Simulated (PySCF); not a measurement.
Energy and gradient calculation, with input and output: MgNH3

System: MgNH3.
Method: B3LYP/6-31G*, RKS (PySCF 2.14.0).

The geometry comes from this level: PBE0-D4/def2-TZVP.

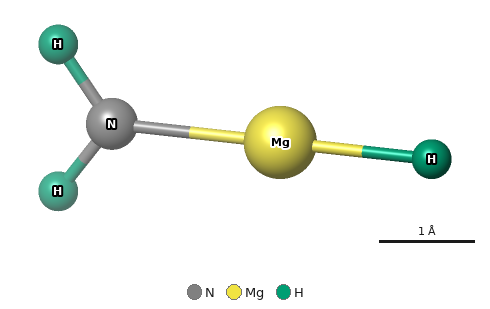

*The input geometry (ball-and-stick view, seen at a tilt). Sticks mark near contacts.*

**The input (input.py)**
```python
# [NH2][MgH]
import pyscf.grad
from pyscf import gto, dft

mol = gto.M(
    atom='''
N     -0.352812    -1.580000     0.228090
Mg     0.468274     1.850420    -0.310482
H     -1.650298    -2.601397    -0.726600
H      0.422165    -2.743504     1.525576
H      1.206968     4.935398    -0.794630
''',
    basis='6-31g*',
    cart=True,
    verbose=4,
    charge=0,
    unit='bohr',
    max_memory=1860,
    spin=0,
)

myscf = dft.RKS(mol)
myscf.xc = 'b3lyp'
myscf.grids.level = 5
myscf.conv_tol = 1e-10
myscf.kernel()
if not myscf.converged:
    myscf = myscf.newton().run(myscf.mo_coeff, myscf.mo_occ)

etot = myscf.e_tot
print(f'total energy: {etot:.8f} hartree')
grad = myscf.Gradients().kernel()
myscf.analyze()
```

Run on 1 thread of Intel Xeon @ 2.50GHz (Skylake/Cascade Lake), 189 GiB of memory available, shared host.

Launch command:
```bash
OMP_NUM_THREADS=1 python input.py
```

**Output**
```
PySCF version 2.14.0

[INPUT] num. atoms = 5
[INPUT] num. electrons = 22
[INPUT] charge = 0
[INPUT] spin (= nelec alpha-beta = 2S) = 0
[INPUT] symmetry False subgroup None
[INPUT] Mole.unit = bohr
[INPUT] Cartesian GTO integrals (6d 10f)
[INPUT] Symbol           X                Y                Z      unit          X                Y                Z       unit  Magmom
[INPUT]  1 N     -0.186700070139  -0.836099993254   0.120700030039 AA   -0.352812000000  -1.580000000000   0.228090000000 Bohr   0.0
[INPUT]  2 Mg     0.247799929266   0.979200094631  -0.164299998801 AA    0.468274000000   1.850420000000  -0.310482000000 Bohr   0.0
[INPUT]  3 H     -0.873300092827  -1.376600008956  -0.384500161454 AA   -1.650298000000  -2.601397000000  -0.726600000000 Bohr   0.0
[INPUT]  4 H      0.223400097248  -1.451799794868   0.807300052726 AA    0.422165000000  -2.743504000000   1.525576000000 Bohr   0.0
[INPUT]  5 H      0.638699959910   2.611700148420  -0.420500087113 AA    1.206968000000   4.935398000000  -0.794630000000 Bohr   0.0

nuclear repulsion = 41.0791491634635
number of shells = 20
number of NR pGTOs = 92
number of NR cGTOs = 40
basis = 6-31g*
ecp = {}

******** <class 'pyscf.dft.rks.RKS'> ********
method = RKS
initial guess = minao
damping factor = 0
level_shift factor = 0
DIIS = <class 'pyscf.scf.diis.CDIIS'>
diis_start_cycle = 1
diis_space = 8
diis_damp = 0
SCF conv_tol = 1e-10
SCF conv_tol_grad = None
SCF max_cycles = 50
direct_scf = True
direct_scf_tol = 1e-13
XC library pyscf.dft.libxc version 7.0.0
    S. Lehtola, C. Steigemann, M. J.T. Oliveira, and M. A.L. Marques.,  SoftwareX 7, 1–5 (2018)
XC functionals = b3lyp
    P. J. Stephens, F. J. Devlin, C. F. Chabalowski, and M. J. Frisch.,  J. Phys. Chem. 98, 11623 (1994)
radial grids:
    Treutler-Ahlrichs [JCP 102, 346 (1995); DOI:10.1063/1.469408] (M4) radial grids

becke partition: Becke, JCP 88, 2547 (1988); DOI:10.1063/1.454033
pruning grids: <function nwchem_prune>
grids dens level: 5
symmetrized grids: False
atomic radii adjust function: <function treutler_atomic_radii_adjust>
small_rho_cutoff = 0
Set gradient conv threshold to 1e-05
Initial guess from minao.
tot grids = 154384
init E= -256.521712247363
  HOMO = -0.309758400711695  LUMO = -0.0728978886697238  gap/eV = 6.44530
cycle= 1 E= -256.543162102563  delta_E= -0.0214  |g|= 0.61  |ddm|= 1.79
  HOMO = -0.0757141954271479  LUMO = -0.00690796419532269  gap/eV = 1.87231
cycle= 2 E= -256.186789826187  delta_E= 0.356  |g|= 1.28  |ddm|= 1.45
  HOMO = -0.231620066500646  LUMO = -0.0228129842608493  gap/eV = 5.68193
cycle= 3 E= -256.629788224149  delta_E= -0.443  |g|= 0.0789  |ddm|= 1.09
  HOMO = -0.207397352299192  LUMO = -0.0215085375684918  gap/eV = 5.05829
cycle= 4 E= -256.632305648368  delta_E= -0.00252  |g|= 0.0176  |ddm|= 0.141
  HOMO = -0.208640670439964  LUMO = -0.0196031558551404  gap/eV = 5.14397
cycle= 5 E= -256.63245197653  delta_E= -0.000146  |g|= 0.00287  |ddm|= 0.0262
  HOMO = -0.209369234551498  LUMO = -0.019648482417173  gap/eV = 5.16256
cycle= 6 E= -256.632454388481  delta_E= -2.41e-06  |g|= 0.000691  |ddm|= 0.00411
  HOMO = -0.209526294024219  LUMO = -0.0196842976006395  gap/eV = 5.16586
cycle= 7 E= -256.632454563248  delta_E= -1.75e-07  |g|= 2.8e-05  |ddm|= 0.00104
  HOMO = -0.209530275641642  LUMO = -0.0196832009519565  gap/eV = 5.16600
cycle= 8 E= -256.632454563672  delta_E= -4.24e-10  |g|= 5.13e-06  |ddm|= 6.88e-05
  HOMO = -0.20952879314344  LUMO = -0.0196822643329613  gap/eV = 5.16599
cycle= 9 E= -256.632454563679  delta_E= -7.11e-12  |g|= 1.31e-06  |ddm|= 7.56e-06
  HOMO = -0.209528173444156  LUMO = -0.0196822496679179  gap/eV = 5.16597
Extra cycle  E= -256.632454563679  delta_E= -2.27e-13  |g|= 2.27e-06  |ddm|= 3.23e-06
converged SCF energy = -256.632454563679
total energy: -256.63245456 hartree

******** <class 'pyscf.grad.rks.Gradients'> for <class 'pyscf.dft.rks.RKS'> ********
unit = Eh/Bohr
grid_response = False
--------------- RKS gradients ---------------
         x                y                z
0 N    -0.0005676781    -0.0024641835     0.0004104952
1 Mg    -0.0003236052    -0.0013499019     0.0002126949
2 H     0.0035099038     0.0024252422     0.0027199599
3 H    -0.0022713767     0.0028514168    -0.0035748475
4 H    -0.0003483218    -0.0014592608     0.0002290694
----------------------------------------------
**** SCF Summaries ****
Total Energy =                        -256.632454563679175
Nuclear Repulsion Energy =              41.079149163463505
One-electron Energy =                 -437.824585033037522
Two-electron Energy =                  140.112981305894834
Two-electron Coulomb Energy =          164.693000362243993
DFT Exchange-Correlation Energy =      -24.580019056349155
HOMO-LUMO gap [eV] =                     5.165970716198714
**** MO energy ****
MO #1   energy= -46.7982703606247  occ= 2
MO #2   energy= -14.2692220942887  occ= 2
MO #3   energy= -3.09121508194051  occ= 2
MO #4   energy= -1.83859773711453  occ= 2
MO #5   energy= -1.8370013634891   occ= 2
MO #6   energy= -1.82990525752709  occ= 2
MO #7   energy= -0.779118297503944 occ= 2
MO #8   energy= -0.432884777880649 occ= 2
MO #9   energy= -0.342205690720597 occ= 2
MO #10  energy= -0.272799273691219 occ= 2
MO #11  energy= -0.209528173444156 occ= 2
MO #12  energy= -0.0196822496679179 occ= 0
MO #13  energy= -0.0128475908747525 occ= 0
MO #14  energy= 0.00214510967448733 occ= 0
MO #15  energy= 0.0769398062724309 occ= 0
MO #16  energy= 0.129237820310192  occ= 0
MO #17  energy= 0.144552734467038  occ= 0
MO #18  energy= 0.178474192109106  occ= 0
MO #19  energy= 0.199717191515813  occ= 0
MO #20  energy= 0.226544005094065  occ= 0
MO #21  energy= 0.301809518749586  occ= 0
MO #22  energy= 0.306758628600149  occ= 0
MO #23  energy= 0.307002422786911  occ= 0
MO #24  energy= 0.345045519983417  occ= 0
MO #25  energy= 0.348113426517543  occ= 0
MO #26  energy= 0.61371681140447   occ= 0
MO #27  energy= 0.808274970621091  occ= 0
MO #28  energy= 0.826875043930889  occ= 0
MO #29  energy= 0.887581784034234  occ= 0
MO #30  energy= 0.921133776882305  occ= 0
MO #31  energy= 0.981882596614833  occ= 0
MO #32  energy= 1.02694909219489   occ= 0
MO #33  energy= 1.07684667143285   occ= 0
MO #34  energy= 1.34886429535966   occ= 0
MO #35  energy= 1.74199884084542   occ= 0
MO #36  energy= 1.85218449453836   occ= 0
MO #37  energy= 2.0737463600743    occ= 0
MO #38  energy= 2.2287010558932    occ= 0
MO #39  energy= 2.44266609145324   occ= 0
MO #40  energy= 3.82218596223786   occ= 0
 ** Mulliken pop on meta-lowdin orthogonal AOs  **
 ** Mulliken pop  **
pop of  0  N 1s           1.99992
pop of  0  N 2s           1.44974
pop of  0  N 3s           0.01112
pop of  0  N 2px          1.53671
pop of  0  N 2py          1.51728
pop of  0  N 2pz          1.49354
pop of  0  N 3px          0.02154
pop of  0  N 3py          0.01485
pop of  0  N 3pz          0.01867
pop of  0  N 3dxx         0.00028
pop of  0  N 3dxy         0.00114
pop of  0  N 3dxz         0.00180
pop of  0  N 3dyy         0.00026
pop of  0  N 3dyz         0.00138
pop of  0  N 3dzz         0.00016
pop of  1 Mg 1s           2.00000
pop of  1 Mg 2s           1.99968
pop of  1 Mg 3s           0.70508
pop of  1 Mg 4s           0.00473
pop of  1 Mg 2px          1.99979
pop of  1 Mg 2py          1.99986
pop of  1 Mg 2pz          1.99978
pop of  1 Mg 3px          0.05104
pop of  1 Mg 3py          0.05193
pop of  1 Mg 3pz          0.04464
pop of  1 Mg 4px          0.00049
pop of  1 Mg 4py          0.00370
pop of  1 Mg 4pz          0.00036
pop of  1 Mg 3dxx         0.00031
pop of  1 Mg 3dxy         0.00316
pop of  1 Mg 3dxz         0.00045
pop of  1 Mg 3dyy         0.00301
pop of  1 Mg 3dyz         0.00273
pop of  1 Mg 3dzz         0.00027
pop of  2  H 1s           0.79434
pop of  2  H 2s           0.01022
pop of  3  H 1s           0.79433
pop of  3  H 2s           0.01023
pop of  4  H 1s           1.44078
pop of  4  H 2s           0.01070
 ** Mulliken atomic charges  **
charge of    0N =     -1.06839
charge of    1Mg =      1.12900
charge of    2H =      0.19544
charge of    3H =      0.19544
charge of    4H =     -0.45148
Dipole moment(X, Y, Z, Debye): -0.27642, -1.15461,  0.18093
```

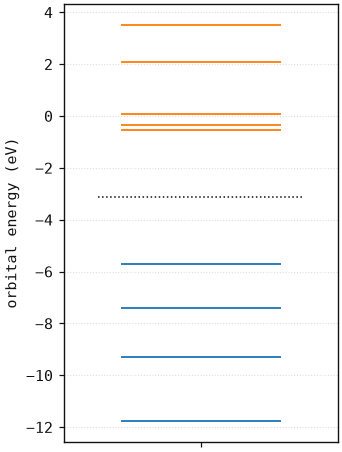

*Orbital energies near the frontier; the dotted line parts filled from empty levels, and levels within 0.02 eV of each other stand side by side.*

Highest filled −5.70 eV, lowest empty −0.54 eV, 5.16 eV apart.

**Key numbers**

```csv
quantity,value
outcome,converged
total energy,−256.632455 hartree
basis functions,40
largest force,0.263 eV/Å
HOMO,−5.70 eV
LUMO,−0.54 eV
dipole moment,1.20 D
wall time,13 s
peak memory,0.44 GiB
```
